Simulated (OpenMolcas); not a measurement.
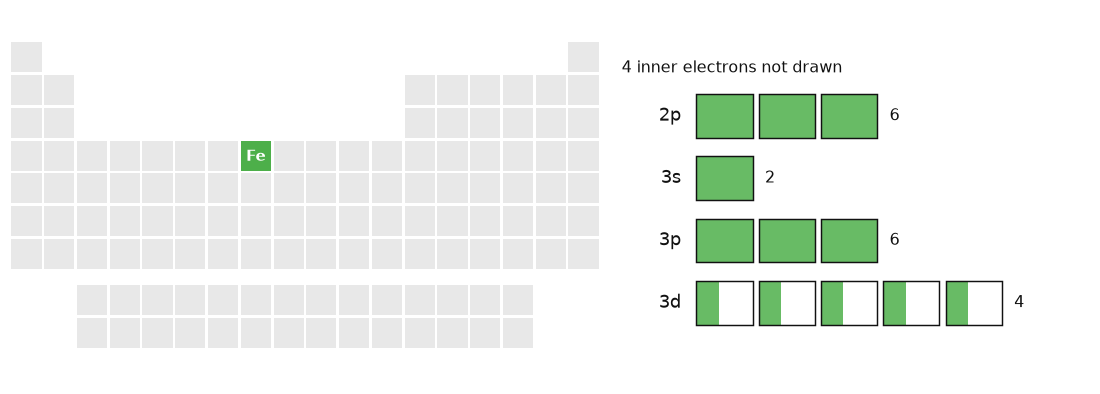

Left, the place of iron in the periodic table; right, the outer shells of the leading configuration of the lowest level: a box for each of the 2l + 1 orbitals, shaded by the share of the shell that is filled, with the electron count at the right.

**Multiconfigurational calculation for Fe⁴⁺ (part 1 of 2)**

Fe⁴⁺, among 6 point charges of −2.2 e at 2.1 Å, trigonal antiprism (D3d), axial distortion 1.12, whose field is part of the energies. Computed at this level: state-averaged CASSCF, active space 4 electrons in the shell 3d, basis ANO-RCC-VTZP, DKH2 scalar Hamiltonian, spin-orbit coupling by RASSI with atomic mean-field integrals (OpenMolcas).

Input:
```
&GATEWAY
Coord
1

Fe 0.0 0.0 0.0
Basis=ANO-RCC-VTZP
Group=XYZ
NoMove
AngMom=0.0 0.0 0.0
AMFI
XField
3 Angstrom 0
0.000000 1.842075 1.008344 -2.200000
1.595284 -0.921038 1.008344 -2.200000
1.595284 0.921038 -1.008344 -2.200000
&SEWARD
&RASSCF
FileOrb=start.orb
Symmetry=1
Spin=5
nActEl=4 0 0
Inactive=3 6
Ras2=5 0
CIRoot=5 5 1
SDav=5
CIMx=300
Iter=120 100
PrWF=0.3
OrbListing=Nothing
MaxOrb=0
>>> COPY $Project.JobIph JOB001
&RASSCF
FileOrb=start.orb
Symmetry=1
Spin=3
nActEl=4 0 0
Inactive=3 6
Ras2=5 0
CIRoot=45 45 1
SDav=45
CIMx=300
Iter=120 100
PrWF=0.3
OrbListing=Nothing
MaxOrb=0
>>> COPY $Project.JobIph JOB002
&RASSCF
FileOrb=start.orb
Symmetry=1
Spin=1
nActEl=4 0 0
Inactive=3 6
Ras2=5 0
CIRoot=50 50 1
SDav=50
CIMx=300
Iter=120 100
PrWF=0.3
OrbListing=Nothing
MaxOrb=0
>>> COPY $Project.JobIph JOB003
&RASSI
NrOfJobIphs=3 5 45 50
1 2 3 4 5
1 2 3 4 5 6 7 8 9 10 11 12 13 14 15 16 17 18 19 20 21 22 23 24 25 26 27
28 29 30 31 32 33 34 35 36 37 38 39 40 41 42 43 44 45
1 2 3 4 5 6 7 8 9 10 11 12 13 14 15 16 17 18 19 20 21 22 23 24 25 26 27
28 29 30 31 32 33 34 35 36 37 38 39 40 41 42 43 44 45 46 47 48 49 50
IphNames
JOB001
JOB002
JOB003
EJob
SpinOrbit
DIPRint=1.0
SOCoupling=1000.0
Subsets=2
Property=9
'ANGMOM' 1 'ANGMOM' 2 'ANGMOM' 3 'MLTPL  1' 1 'MLTPL  1' 2 'MLTPL  1' 3
'AMFI' 1 'AMFI' 2 'AMFI' 3
SOProperty=3
'ANGMOM' 1 'ANGMOM' 2 'ANGMOM' 3
```

The file start.orb holds starting orbitals from an earlier step. A driver script formed the levels outside the program, from RASSI's spin-orbit matrix and the active-space energies, averaged over the components of each term or state.

Command:
```bash
OMP_NUM_THREADS=1 MOLCAS_MEM=1689 MOLCAS_PROJECT=a pymolcas a.inp > a.log  # once for each step of the input, in one work folder
```

Log (extracts):
```
--- SEWARD ---
Basis set label: FE.ANO-RCC...6S5P3D2F1G.

      Electronic valence basis set:
      ------------------
      Associated Effective Charge  26.000000 au
      Associated Actual Charge     26.000000 au
      Nuclear Model: Point charge

      Shell  nPrim  nBasis  Cartesian Spherical Contaminant
         s      21       6        X
         p      15       5        X
         d      10       3                 X
         f       6       2                 X
         g       4       1                 X
                  Relativistic Douglas-Kroll-Hess integrals:
                    - DKH order of Hamiltonian: 2
                    - DKH order of Properties : 0
                  Atomic mean-field integrals
--- RASSCF ---
Wave function specifications:
      -----------------------------

      Number of closed shell electrons          18
      Number of electrons in active shells       4
      Max number of holes in RAS1 space          0
      Max nr of electrons in RAS3 space          0
      Number of inactive orbitals                9
      Number of active orbitals                  5
      Number of secondary orbitals              45
      Spin quantum number                      2.0
      State symmetry                             1
Orbital specifications:
      -----------------------

      Symmetry species                           1   2
                                                ag  au
      Frozen orbitals                            0   0
      Inactive orbitals                          3   6
      Active orbitals                            5   0
      RAS1 orbitals                              0   0
      RAS2 orbitals                              5   0
      RAS3 orbitals                              0   0
      Secondary orbitals                        22  23
      Deleted orbitals                           0   0
      Number of basis functions                 30  29
      Number of CSFs                             5
      Number of root(s) required                 5
      Iter CI   SX   CI       RASSCF       Energy    max ROT     max BLB   max BLB  Level Ln srch  Step   QN
          iter iter root      energy       change     param      element    value   shift minimum  type update
 Nr of preliminary CI iterations:   1
      Total energies have been shifted. Add                -1000.00 au
        1   1    9    0  -280.21518703    0.00E+00  -2.09E-01*   5  11 2 -6.56E-01*  0.27   0.00    SX    NO
        2   1   10    0  -280.77937113   -5.64E-01*  3.36E-02    6  12 2  2.30E-01*  0.66   0.00    SX    NO
        3   1    9    0  -280.80584716   -2.65E-02* -1.03E-02    3  12 2  2.35E-02*  0.59   0.00    SX    NO
        4   1    8    0  -280.80699918   -1.15E-03*  1.15E-03    6  12 2  1.38E-02*  0.61   0.00    SX    NO
        5   1    7    0  -280.80706231   -6.31E-05*  4.01E-04    3  12 2  1.31E-03*  0.61   0.87    QN   YES
        6   1    6    0  -280.80706618   -3.87E-06*  7.26E-05    6  12 2  2.35E-04*  0.61   1.12    QN   YES
        7   1    5    0  -280.80706627   -9.56E-08* -5.52E-06    6  12 2  4.29E-05   0.61   1.06    QN   YES
        8   1    4    0  -280.80706627   -1.00E-09  -8.96E-07    6   9 2 -5.73E-06   0.61   1.10    QN   YES
      Convergence after  8 iterations
        9   1    4    0  -280.80706627   -1.93E-11  -8.96E-07    5  11 2 -5.25E-07   0.61   1.10    QN   YES
      Natural orbitals and occupation numbers for root  1
      sym 1:   1.000000   0.000000   1.000000   1.000000   1.000000
      Natural orbitals and occupation numbers for root  2
      sym 1:   0.000000   1.000000   1.000000   1.000000   1.000000
      Natural orbitals and occupation numbers for root  3
      sym 1:   1.000000   1.000000   1.000000   1.000000  -0.000000
::    RASSCF root number  1 Total energy:  -1280.81690752
::    RASSCF root number  2 Total energy:  -1280.81690751
::    RASSCF root number  3 Total energy:  -1280.80291027
::    RASSCF root number  4 Total energy:  -1280.80291025
::    RASSCF root number  5 Total energy:  -1280.79569583
--- RASSCF ---
Wave function specifications:
      -----------------------------

      Number of closed shell electrons          18
      Number of electrons in active shells       4
      Max number of holes in RAS1 space          0
      Max nr of electrons in RAS3 space          0
      Number of inactive orbitals                9
      Number of active orbitals                  5
      Number of secondary orbitals              45
      Spin quantum number                      1.0
      State symmetry                             1
Orbital specifications:
      -----------------------

      Symmetry species                           1   2
                                                ag  au
      Frozen orbitals                            0   0
      Inactive orbitals                          3   6
      Active orbitals                            5   0
      RAS1 orbitals                              0   0
      RAS2 orbitals                              5   0
      RAS3 orbitals                              0   0
      Secondary orbitals                        22  23
      Deleted orbitals                           0   0
      Number of basis functions                 30  29
      Number of CSFs                            45
      Number of root(s) required                45
      Iter CI   SX   CI       RASSCF       Energy    max ROT     max BLB   max BLB  Level Ln srch  Step   QN
          iter iter root      energy       change     param      element    value   shift minimum  type update
 Nr of preliminary CI iterations:   1
      Total energies have been shifted. Add                -1000.00 au
        1   1    9    0  -280.62023689    0.00E+00  -9.10E-03    6  14 1 -1.70E-02*  0.60   0.00    SX    NO
        2   1    8    0  -280.62126913   -1.03E-03* -1.03E-03    4  12 2 -1.30E-02*  0.59   0.00    SX    NO
        3   1    8    0  -280.62133213   -6.30E-05* -5.41E-04    6  14 1 -1.03E-03*  0.59   0.00    SX    NO
        4   1    7    0  -280.62133626   -4.13E-06*  7.01E-05    6  11 2 -8.56E-04*  0.59   0.00    SX    NO
        5   1    6    0  -280.62133654   -2.79E-07*  3.77E-05    6  14 1 -6.83E-05   0.59   1.01    QN   YES
        6   1    5    0  -280.62133656   -2.06E-08*  4.40E-06    6  14 2 -7.50E-06   0.59   1.08    QN   YES
        7   1    3    0  -280.62133656   -1.30E-10  -1.08E-06    6   9 1 -9.56E-07   0.59   1.06    QN   YES
      Convergence after  7 iterations
        8   1    3    0  -280.62133656   -5.00E-12  -1.08E-06    6   9 1 -2.27E-07   0.59   1.06    QN   YES
      Natural orbitals and occupation numbers for root  1
      sym 1:   0.284665   0.284664   1.431256   0.999708   0.999708
      Natural orbitals and occupation numbers for root  2
      sym 1:   0.484301   0.930242   0.274548   1.277457   1.033452
      Natural orbitals and occupation numbers for root  3
      sym 1:   0.275391   1.282551   0.482890   0.947465   1.011703
::    RASSCF root number  1 Total energy:  -1280.69630823
::    RASSCF root number  2 Total energy:  -1280.69430626
::    RASSCF root number  3 Total energy:  -1280.69430626
::    RASSCF root number  4 Total energy:  -1280.69075626
::    RASSCF root number  5 Total energy:  -1280.69075626
::    RASSCF root number  6 Total energy:  -1280.68916193
::    RASSCF root number  7 Total energy:  -1280.68579388
::    RASSCF root number  8 Total energy:  -1280.68579388
::    RASSCF root number  9 Total energy:  -1280.68564759
::    RASSCF root number 10 Total energy:  -1280.68294849
::    RASSCF root number 11 Total energy:  -1280.68294849
::    RASSCF root number 12 Total energy:  -1280.67899603
::    RASSCF root number 13 Total energy:  -1280.67315406
::    RASSCF root number 14 Total energy:  -1280.67315406
::    RASSCF root number 15 Total energy:  -1280.67166473
::    RASSCF root number 16 Total energy:  -1280.67001853
::    RASSCF root number 17 Total energy:  -1280.66653441
::    RASSCF root number 18 Total energy:  -1280.66653441
::    RASSCF root number 19 Total energy:  -1280.66341959
::    RASSCF root number 20 Total energy:  -1280.66341959
::    RASSCF root number 21 Total energy:  -1280.66029263
::    RASSCF root number 22 Total energy:  -1280.65804260
::    RASSCF root number 23 Total energy:  -1280.65513134
::    RASSCF root number 24 Total energy:  -1280.65513133
::    RASSCF root number 25 Total energy:  -1280.65298758
::    RASSCF root number 26 Total energy:  -1280.65298757
::    RASSCF root number 27 Total energy:  -1280.65228585
::    RASSCF root number 28 Total energy:  -1280.64844261
::    RASSCF root number 29 Total energy:  -1280.64844260
::    RASSCF root number 30 Total energy:  -1280.64835374
--- RASSCF ---
Wave function specifications:
      -----------------------------

      Number of closed shell electrons          18
      Number of electrons in active shells       4
      Max number of holes in RAS1 space          0
      Max nr of electrons in RAS3 space          0
      Number of inactive orbitals                9
      Number of active orbitals                  5
      Number of secondary orbitals              45
      Spin quantum number                      0.0
      State symmetry                             1
Orbital specifications:
      -----------------------

      Symmetry species                           1   2
                                                ag  au
      Frozen orbitals                            0   0
      Inactive orbitals                          3   6
      Active orbitals                            5   0
      RAS1 orbitals                              0   0
      RAS2 orbitals                              5   0
      RAS3 orbitals                              0   0
      Secondary orbitals                        22  23
      Deleted orbitals                           0   0
      Number of basis functions                 30  29
      Number of CSFs                            50
      Number of root(s) required                50
      Iter CI   SX   CI       RASSCF       Energy    max ROT     max BLB   max BLB  Level Ln srch  Step   QN
          iter iter root      energy       change     param      element    value   shift minimum  type update
 Nr of preliminary CI iterations:   1
      Total energies have been shifted. Add                -1000.00 au
        1   1    9    0  -280.52901968    0.00E+00  -3.91E-03    4  12 1 -7.84E-03*  0.59   0.00    SX    NO
        2   1    8    0  -280.52927527   -2.56E-04*  5.20E-04    4  12 2 -6.55E-03*  0.58   0.00    SX    NO
        3   1    7    0  -280.52929116   -1.59E-05*  2.33E-04    1  12 2 -5.21E-04*  0.58   0.00    SX    NO
        4   1    7    0  -280.52929221   -1.06E-06* -3.57E-05    6  11 2 -4.37E-04*  0.58   0.00    SX    NO
        5   1    5    0  -280.52929229   -7.24E-08*  1.50E-05    3  11 2 -3.48E-05   0.58   0.98    QN   YES
        6   1    5    0  -280.52929229   -5.46E-09   3.51E-06    4  15 2 -4.13E-06   0.58   1.11    QN   YES
      Convergence after  6 iterations
        7   1    5    0  -280.52929229   -7.34E-11   3.51E-06    4  12 2  6.03E-07   0.58   1.11    QN   YES
      Natural orbitals and occupation numbers for root  1
      sym 1:   0.315262   0.315264   1.329799   1.329796   0.709879
      Natural orbitals and occupation numbers for root  2
      sym 1:   0.370516   0.265414   1.388932   1.051326   0.923812
      Natural orbitals and occupation numbers for root  3
      sym 1:   0.299507   0.327349   0.906146   1.364975   1.102023
::    RASSCF root number  1 Total energy:  -1280.63557069
::    RASSCF root number  2 Total energy:  -1280.63531503
::    RASSCF root number  3 Total energy:  -1280.63531502
::    RASSCF root number  4 Total energy:  -1280.63391388
::    RASSCF root number  5 Total energy:  -1280.63391387
::    RASSCF root number  6 Total energy:  -1280.63027681
::    RASSCF root number  7 Total energy:  -1280.62972395
::    RASSCF root number  8 Total energy:  -1280.62577074
::    RASSCF root number  9 Total energy:  -1280.62577073
::    RASSCF root number 10 Total energy:  -1280.62405562
::    RASSCF root number 11 Total energy:  -1280.62405561
::    RASSCF root number 12 Total energy:  -1280.62186803
::    RASSCF root number 13 Total energy:  -1280.62076243
::    RASSCF root number 14 Total energy:  -1280.62076243
::    RASSCF root number 15 Total energy:  -1280.61936871
::    RASSCF root number 16 Total energy:  -1280.61379886
::    RASSCF root number 17 Total energy:  -1280.61302133
::    RASSCF root number 18 Total energy:  -1280.61302133
::    RASSCF root number 19 Total energy:  -1280.60820760
::    RASSCF root number 20 Total energy:  -1280.60820760
::    RASSCF root number 21 Total energy:  -1280.60746411
::    RASSCF root number 22 Total energy:  -1280.60457238
::    RASSCF root number 23 Total energy:  -1280.58528235
::    RASSCF root number 24 Total energy:  -1280.57565946
::    RASSCF root number 25 Total energy:  -1280.57565944
::    RASSCF root number 26 Total energy:  -1280.56684063
::    RASSCF root number 27 Total energy:  -1280.56349135
::    RASSCF root number 28 Total energy:  -1280.56349135
::    RASSCF root number 29 Total energy:  -1280.53927996
::    RASSCF root number 30 Total energy:  -1280.53557224
```

(Continued in part 2.) Outcome of the run: converged.

Run time: the OpenMolcas run behind this took 24 s of wall time on one thread of Arm Neoverse V1. The host was shared with other jobs.
